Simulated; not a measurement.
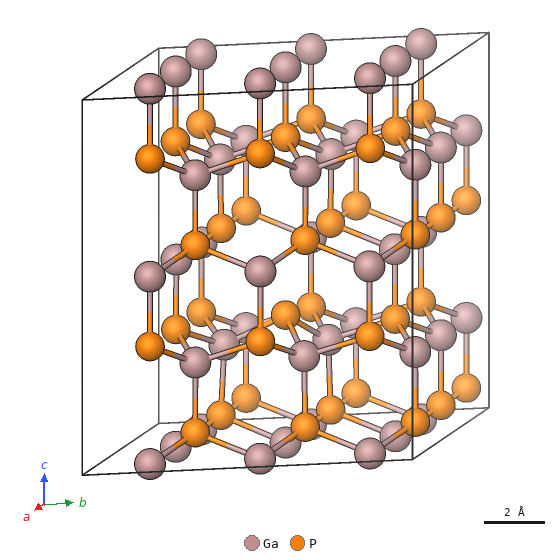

The crystal in a ball-and-stick representation, seen slightly off an axis. The wireframe shows the supercell. The host is GaP, in a cell of 72 sites, and the cell is neutral.

**Name the defect and give its surroundings.**

A gallium vacancy. Around the empty site lie four P at about 2.1 to 2.4 Å.

Method used: DFT PBE, scalar-relativistic, plane waves, PAW. It ran with plane-wave cutoff 420 eV, the zone sampled with 1×1×1 points, Gaussian smearing of 0.01 eV, collinear spins.

**Does the defect carry a magnetic moment?**

Yes, 1.0 μB in the cell.

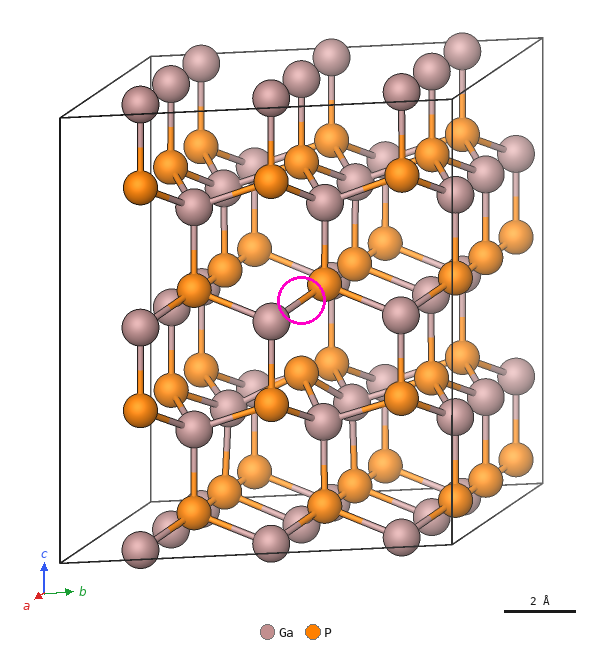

The same cell with a ring at the defect's site.

The atoms were relaxed in the host's cell with DFT PBE, scalar-relativistic, plane waves, PAW.

Run time: the PBE relaxation behind this (71 atoms in its input) took 88 s on 4 threads of Arm Neoverse V1, with a peak memory of 3.2 GiB. The machine was shared, so the time is rough. The program was a development build.
